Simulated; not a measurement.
# How the magnetic order of CaMn₂P₂ melts

CaMn₂P₂ (space group P3̄m1, No. 164); a = 3.795 Å and c = 6.782 Å. Classical Heisenberg spins (512 of them), simulated by Monte Carlo with exchange couplings computed with PBEsol.

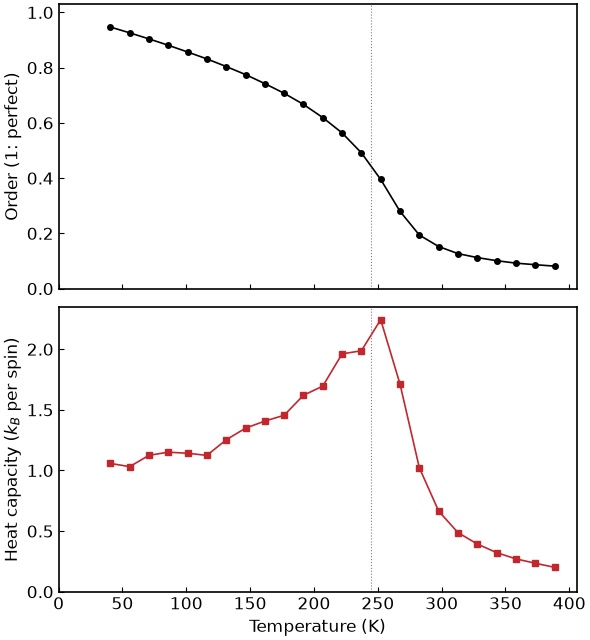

The heat capacity peaks near 245 K, where the antiferromagnetic order breaks down; the grid of temperatures makes this uncertain by some 15 K. Mean-field theory with the same couplings puts the transition at 326 K, about 30 % higher, because it leaves out the fluctuations of neighbouring spins. Couplings and temperature belong to the order that was computed; the real material may order differently. Above the peak a little order remains because the simulated piece of crystal is finite, and the scatter of the points is statistical. Towards low temperature the heat capacity tends to one k_B per spin, not to zero: the spins are classical vectors.

Run time: 9.5 min on 4 threads of Intel Xeon Platinum 8488C (Sapphire Rapids), shared host (SCF, exchange couplings and bands, from a saved state, PBEsol, spin-polarised, CaMn2P2, 10 atoms, k-mesh 10×10×3, cutoff 420 eV). The earlier runs whose files it reads are not counted.
